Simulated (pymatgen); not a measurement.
# Reading strain from powder lines: Ag₂N₄H₁₂SO₄

Ag₂N₄H₁₂SO₄, tetragonal, space group P4̄2₁c (No. 114), with a = 8.583 Å and c = 6.450 Å (computed by DFT). Kinematic patterns for Cu Kα radiation (1.5418 Å), computed for this cell and for copies with all axes scaled by −2.0 % and +0.5 %.

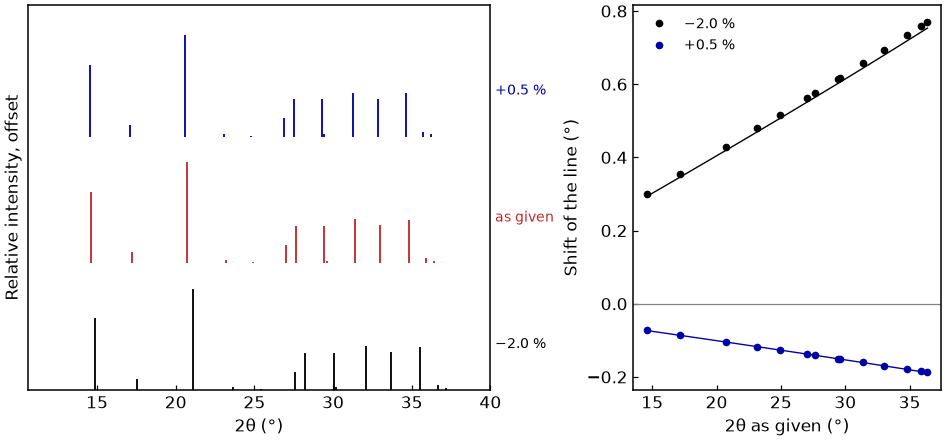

When every axis shrinks by 2.0 %, (110) at 14.60° moves by 0.30° and (212) at 36.38° by 0.77°. Differentiating Bragg's law gives Δ(2θ) = −2 tan θ · Δd/d (the curves on the right), so the same strain shifts lines at high angles most. That's why lattice constants are best taken from them. Whether Ag₂N₄H₁₂SO₄ takes this structure at room conditions isn't tested here.

Measured cost of the runs behind these results (pymatgen, X-ray powder pattern, Ag2H12SN4O4): 3 runs, 2.3 to 2.4 s each, on 1 thread of Arm Neoverse N1, shared host.
